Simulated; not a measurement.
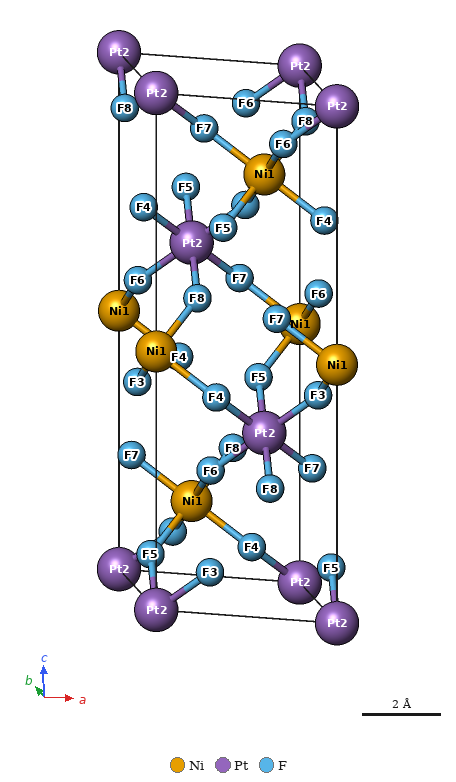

Figure 1. The structure as given in the input (ball-and-stick view of the cell 3 times as large as that of the calculation, set on its symmetry axes, seen slightly off an axis; atoms are numbered from 1 in the order of the input).

## NiPtF$_{6}$: single-point calculation (part 1 of 2)

- system: NiPtF$_{6}$ (R-3, 8 atoms in the cell)
- method: DFT PBE+U, scalar-relativistic, plane waves, PAW, Ueff = 6.2 eV on Ni d, spin-polarised

The structure derives from an entry of the Crystallography Open Database. Figures and captions count atoms from 1; the log counts them from 0 in places.

The program's output
```
Ni: projections on atomic orbitals take those of the free atom [Ne] 3s2 3p6 3d8 4s2, of charge +0.00 (hamiltonian.pseudopotentials.projection_atoms); the dataset's partial waves leave at most 1.6e-6 of an orbital's norm unspanned inside its sphere
Pt: projections on atomic orbitals take those of the free atom [Kr 4d10 4f14] 5s2 5p6 5d9 6s1, of charge +0.00 (hamiltonian.pseudopotentials.projection_atoms); the dataset's partial waves leave at most 9.1e-5 of an orbital's norm unspanned inside its sphere
F: projections on atomic orbitals take those of the free atom [He] 2s2 2p5, of charge +0.00 (hamiltonian.pseudopotentials.projection_atoms); the dataset's partial waves leave at most 1.6e-8 of an orbital's norm unspanned inside its sphere
Engine: dft, aarch64-unknown-linux-gnu
Pseudopotentials: kind: paw
Pseudopotential: Ni, paw, valence charge 18, recommended cutoff 420 eV (normal), Ni.paw
Pseudopotential: Pt, paw, valence charge 18, recommended cutoff 420 eV (normal), Pt.paw
Pseudopotential: F, paw, valence charge 7, recommended cutoff 420 eV (normal), F.paw
Functional definition: PBE
  parameter kappa = 0.804
  parameter beta = 0.06672455060314922
  exchange = pbe_x(kappa = kappa, mu = beta*pi^2/3)
  correlation = pbe_c(beta = beta)
Crystal: 8 atoms, lattice volume = 95.982 Å³
Basis set: ecut = 420 eV, 1857 PW (Γ), exchange–correlation on 72×72×72 points (8 copies of the dense FFT grid, shifted against one another)
Bands: 48, of which v1, the nominal top of the filled ones, is band 39 counted from 1 (38 counted from 0)
Symmetry: 6 space group operations
Space group: R-3 (ITA 148), of the structure as read, at distance tolerance 4.6e-5 Å
Magnetic group: BNS 148.17 (UNI 1247), of the structure as read, at distance tolerance 4.6e-5 Å
k-points: 40 of 216
Non-local potential: Ni, projectors of the file, l = 0: 3, l = 1: 2, l = 2: 3, l = 3: 1
Non-local potential: Pt, projectors of the file, l = 0: 3, l = 1: 2, l = 2: 2, l = 3: 1
Non-local potential: F, projectors of the file, l = 0: 2, l = 1: 2, l = 2: 1
PAW form: soft (Blöchl's): semilocal exchange-correlation on the pseudo side does not see the compensation charge
PAW one-centre angular grid: Ni, 590 points (default); XC on 64 Gauss nodes
PAW one-centre angular grid: Pt, 590 points (default); XC on 64 Gauss nodes
PAW one-centre angular grid: F, 110 points (default); XC on 64 Gauss nodes
Initial density: superposition of atomic densities (chi_scale 0.1, normalization cell, long waves kept (reshape's long-wave potential 0.04 eV rms))
Starting moments: Σ|m| = 2 μB on 1 of 8 sites
Initial wavefunctions: pseudopotential atomic-orbital guess
Functional: x = pbe(κ = 0.804, μ = 0.2195149727645171), c = pbe(β = 0.06672455060314922)
SCF iter   1: F=—  HF=-23229.328519 eV  |F-HF|=—  |Δ(HF+E_count)|=         —  Δρ=2.71e-1 (↑9.64e-2 ↓2.71e-1)  dr2=1.07e2  dr2_m=7.95e0  M=0.088 μB ∫|m|=0.125 μB  β_m=0.30  ethr=3.10e-3  ⟨swp⟩=6.1  Hψ=15172  notcnv=0  defer=1
preconditioner: auto → Kerker (q_TF=auto, 2.636 Å⁻¹)  [metal: Δε(μ)=0.011 eV  Ē_g=16.562 eV  σ=0.050 eV  W_gap=0.12  n_scr=26 (ndim 8)  ℏωp=29.8 eV  f_vac=0.138  D(μ)=9.04/eV (n_scr^D=118)]
spin=Collinear: Kerker preconditioning applied to the charge; magnetization (m = ρ↑ − ρ↓) channel mixes plain (no charge-response kernel on spin).
SCF iter   2: F=—  HF=-23208.443890 eV  |F-HF|=—  |Δ(HF+E_count)|=    2.09e1  Δρ=1.40e-1 (↑4.25e-2 ↓1.40e-1)  dr2=3.76e1  dr2_m=2.99e0  M=0.658 μB ∫|m|=0.687 μB  β_m=0.30  ethr=3.10e-3  ⟨swp⟩=3.9  Hψ=10546  notcnv=0  defer=255
SCF iter   3: F=—  HF=-23208.915046 eV  |F-HF|=—  |Δ(HF+E_count)|=   4.71e-1  Δρ=3.13e-1 (↑1.09e-1 ↓3.13e-1)  dr2=1.32e2  dr2_m=1.09e1  M=3.334 μB ∫|m|=3.698 μB  β_m=1.00  ethr=3.10e-3  ⟨swp⟩=3.9  Hψ=8832  notcnv=0  defer=237
SCF iter   4: F=—  HF=-23199.528098 eV  |F-HF|=—  |Δ(HF+E_count)|=    9.39e0  Δρ=1.53e-1 (↑7.75e-2 ↓1.53e-1)  dr2=1.08e1  dr2_m=1.08e1  M=1.947 μB ∫|m|=1.958 μB  β_m=0.30  ethr=3.10e-3  ⟨swp⟩=3.9  Hψ=9915  notcnv=0  defer=222
SCF iter   5: F=—  HF=-23204.119015 eV  |F-HF|=—  |Δ(HF+E_count)|=    4.59e0  Δρ=1.18e-1 (↑2.76e-2 ↓1.18e-1)  dr2=9.24e0  dr2_m=4.31e0  M=1.995 μB ∫|m|=2.009 μB  β_m=0.30  ethr=3.10e-3  ⟨swp⟩=2.8  Hψ=8141  notcnv=0  defer=263
SCF iter   6: F=—  HF=-23204.648727 eV  |F-HF|=—  |Δ(HF+E_count)|=   5.30e-1  Δρ=4.04e-2 (↑1.73e-2 ↓4.04e-2)  dr2=7.61e-1  dr2_m=6.03e-1  M=2.000 μB ∫|m|=2.042 μB  β_m=0.30  ethr=3.10e-3  ⟨swp⟩=2.5  Hψ=7040  notcnv=0  defer=267
SCF iter   7: F=—  HF=-23205.536221 eV  |F-HF|=—  |Δ(HF+E_count)|=   8.87e-1  Δρ=2.14e-2 (↑1.14e-2 ↓2.14e-2)  dr2=1.02e-1  dr2_m=1.80e-1  M=2.000 μB ∫|m|=2.054 μB  β_m=1.00  ethr=9.76e-4  ⟨swp⟩=2.0  Hψ=5669  notcnv=0  defer=267
SCF iter   8: F=—  HF=-23206.162973 eV  |F-HF|=—  |Δ(HF+E_count)|=   6.27e-1  Δρ=5.85e-3 (↑5.58e-3 ↓5.85e-3)  dr2=1.85e-2  dr2_m=1.38e-2  M=2.000 μB ∫|m|=2.063 μB  β_m=1.00  ethr=1.31e-4  ⟨swp⟩=2.3  Hψ=7508  notcnv=0  defer=267
SCF iter   9: F=—  HF=-23206.475071 eV  |F-HF|=—  |Δ(HF+E_count)|=   3.12e-1  Δρ=3.50e-3 (↑2.64e-3 ↓3.50e-3)  dr2=9.65e-3  dr2_m=5.93e-3  M=2.000 μB ∫|m|=2.062 μB  β_m=1.00  ethr=2.37e-5  ⟨swp⟩=2.2  Hψ=6966  notcnv=0  defer=337
SCF iter  10: F=—  HF=-23206.671897 eV  |F-HF|=—  |Δ(HF+E_count)|=   1.97e-1  Δρ=3.96e-3 (↑2.25e-3 ↓3.96e-3)  dr2=3.00e-2  dr2_m=2.00e-3  M=2.000 μB ∫|m|=2.058 μB  β_m=1.00  ethr=1.24e-5  ⟨swp⟩=2.0  Hψ=6952  notcnv=0  defer=337
SCF iter  11: F=—  HF=-23206.779322 eV  |F-HF|=—  |Δ(HF+E_count)|=   1.07e-1  Δρ=3.35e-3 (↑2.01e-3 ↓3.35e-3)  dr2=2.81e-2  dr2_m=5.29e-4  M=2.000 μB ∫|m|=2.055 μB  β_m=0.30  ethr=1.24e-5  ⟨swp⟩=2.0  Hψ=7004  notcnv=0  defer=337
Mixer restart at iter 11: flushing history
spin-set hold released at iteration 11 (site moments contracting): the magnetisation degrees of freedom join the quasi-Newton model from the next iteration; the mixer history was flushed
SCF iter  12: F=—  HF=-23206.846761 eV  |F-HF|=—  |Δ(HF+E_count)|=   6.74e-2  Δρ=2.75e-3 (↑8.48e-4 ↓2.75e-3)  dr2=1.67e-2  dr2_m=1.07e-3  M=2.000 μB ∫|m|=2.054 μB  β_m=0.65  ethr=1.24e-5  ⟨swp⟩=2.0  Hψ=7269  notcnv=0  defer=336
SCF iter  13: F=—  HF=-23206.925279 eV  |F-HF|=—  |Δ(HF+E_count)|=   7.85e-2  Δρ=2.10e-3 (↑8.28e-4 ↓2.10e-3)  dr2=8.55e-3  dr2_m=5.99e-4  M=2.000 μB ∫|m|=2.050 μB  β_m=0.66  ethr=1.24e-5  ⟨swp⟩=2.0  Hψ=7278  notcnv=0  defer=335
SCF iter  14: F=—  HF=-23206.924739 eV  |F-HF|=—  |Δ(HF+E_count)|=   5.40e-4  Δρ=1.03e-3 (↑7.77e-4 ↓1.03e-3)  dr2=1.46e-3  dr2_m=1.94e-4  M=2.000 μB ∫|m|=2.049 μB  β_m=0.83  ethr=1.10e-5  ⟨swp⟩=2.0  Hψ=7011  notcnv=0  defer=335
SCF iter  15: F=—  HF=-23206.927402 eV  |F-HF|=—  |Δ(HF+E_count)|=   2.66e-3  Δρ=8.38e-4 (↑3.17e-4 ↓8.38e-4)  dr2=4.43e-4  dr2_m=1.39e-4  M=2.000 μB ∫|m|=2.048 μB  β_m=0.92  ethr=1.87e-6  ⟨swp⟩=2.0  Hψ=6854  notcnv=0  defer=335
SCF iter  16: F=—  HF=-23206.930177 eV  |F-HF|=—  |Δ(HF+E_count)|=   2.78e-3  Δρ=6.80e-4 (↑3.08e-4 ↓6.80e-4)  dr2=2.40e-4  dr2_m=8.10e-5  M=2.000 μB ∫|m|=2.048 μB  β_m=0.96  ethr=5.68e-7  ⟨swp⟩=2.0  Hψ=6612  notcnv=0  defer=335
SCF iter  17: F=—  HF=-23206.932871 eV  |F-HF|=—  |Δ(HF+E_count)|=   2.69e-3  Δρ=4.88e-4 (↑1.51e-4 ↓4.88e-4)  dr2=1.08e-4  dr2_m=4.26e-5  M=2.000 μB ∫|m|=2.048 μB  β_m=0.38  ethr=3.07e-7  ⟨swp⟩=2.0  Hψ=6706  notcnv=0  defer=335
SCF iter  18: F=—  HF=-23206.934135 eV  |F-HF|=—  |Δ(HF+E_count)|=   1.26e-3  Δρ=3.29e-4 (↑6.60e-5 ↓3.29e-4)  dr2=2.52e-5  dr2_m=2.24e-5  M=2.000 μB ∫|m|=2.048 μB  β_m=0.77  ethr=1.39e-7  ⟨swp⟩=2.0  Hψ=6625  notcnv=0  defer=335
SCF iter  19: F=—  HF=-23206.935574 eV  |F-HF|=—  |Δ(HF+E_count)|=   1.44e-3  Δρ=1.33e-4 (↑5.82e-5 ↓1.33e-4)  dr2=1.95e-5  dr2_m=3.05e-6  M=2.000 μB ∫|m|=2.049 μB  β_m=0.93  ethr=3.24e-8  ⟨swp⟩=2.5  Hψ=7151  notcnv=0  defer=335
SCF iter  20: F=—  HF=-23206.935629 eV  |F-HF|=—  |Δ(HF+E_count)|=   5.48e-5  Δρ=4.83e-5 (↑2.40e-5 ↓4.83e-5)  dr2=3.17e-6  dr2_m=4.19e-7  M=2.000 μB ∫|m|=2.049 μB  β_m=0.90  ethr=2.50e-8  ⟨swp⟩=2.0  Hψ=6478  notcnv=0  defer=335
SCF iter  21: F=—  HF=-23206.935637 eV  |F-HF|=—  |Δ(HF+E_count)|=   8.77e-6  Δρ=2.67e-5 (↑1.16e-5 ↓2.67e-5)  dr2=1.13e-6  dr2_m=1.15e-7  M=2.000 μB ∫|m|=2.049 μB  β_m=0.95  ethr=4.07e-9  ⟨swp⟩=2.0  Hψ=6463  notcnv=0  defer=335
SCF iter  22: F=—  HF=-23206.935639 eV  |F-HF|=—  |Δ(HF+E_count)|=   1.28e-6  Δρ=1.82e-5 (↑1.08e-5 ↓1.82e-5)  dr2=4.01e-7  dr2_m=4.06e-8  M=2.000 μB ∫|m|=2.049 μB  β_m=0.97  ethr=1.45e-9  ⟨swp⟩=2.0  Hψ=6444  notcnv=0  defer=335
SCF iter  23: F=-23206.935639 eV  HF=-23206.935639 eV  |F-HF|=7.52e-9  |Δ(HF+E_count)|=   3.04e-7  Δρ=3.88e-6 (↑3.48e-6 ↓3.88e-6)  dr2=2.90e-8  dr2_m=2.89e-9  M=2.000 μB ∫|m|=2.049 μB  ethr=1.28e-10  ⟨swp⟩=10.8  Hψ=19311  notcnv=0
SCF 1 converged in 23 iterations: F = -23206.935639 eV  dr2 = 2.90e-8
  greatest PAW one-centre occupation: 1.002 electrons in one spin orbital (limit 2), on the Ni atom at site 0 (counted from 0), in its partial waves of l = 1
Symmetry: 2 space group operations
k-points: 112 of 216
Initial density: read from a saved state, or passed on in memory by an earlier SCF of this step, an earlier step, the calling program or the single point that the run made first
Starting moments: Σ|m| = 2 μB on 1 of 8 sites; this step starts from the density that it was given
Initial wavefunctions: those read from a saved state, or passed on in memory by an earlier step or the calling program
iter 1 solved again at ethr=3.72e-11 eV; its pass at ethr=1.28e-6 eV (dr2=2.90e-8 eV) is discarded
```

The run behind this (8 atoms in its input) took 2.6 min on 2 threads of Arm Neoverse N1, with a peak memory of 1.9 GiB. Launch command: `dft run input.yaml --threads 2 --pin off --max-ram 4096MiB --backend cpu --events-out ev --progress --plain --runs-dir out`. The host was shared, so the time is rough. The program was a development build.
